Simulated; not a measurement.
# Counting the atoms in a cell of SrAl₂

SrAl₂, orthorhombic, space group Imma (No. 74), a = 4.815 Å, b = 7.912 Å and c = 7.934 Å. The picture shows the structure after relaxing cell and atoms with PBE.

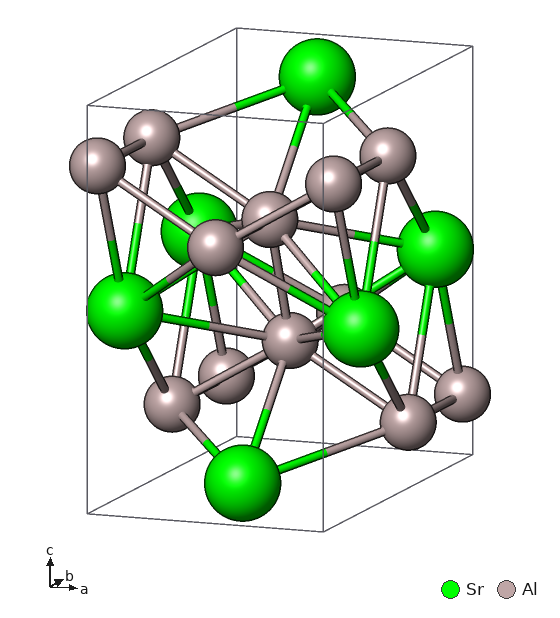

An atom on a face belongs half to this cell, one on an edge a quarter and one at a corner an eighth, since the neighbouring cells share it. That gives:

```
element      place  drawn  share of each  atoms
     Sr  on a face      4            1/2      2
     Sr     inside      2              1      2
     Al  on a face      8            1/2      4
     Al     inside      4              1      4
```

So the cell holds 4 Sr and 8 Al, which is four formula units of SrAl₂.

Its volume is 302.20 Å³ and the atoms in it weigh 566.33 u, so the density is 566.33 × 1.6605 / 302.20 = 3.11 g/cm³.

The run says nothing on whether this crystal structure is the stable one.

Measured cost: 46 s on 1 thread of Intel Xeon Platinum 8488C (Sapphire Rapids), shared host (cell relaxation, PBE, SrAl2, 6 atoms, k-mesh 9×9×9, cutoff 420 eV).
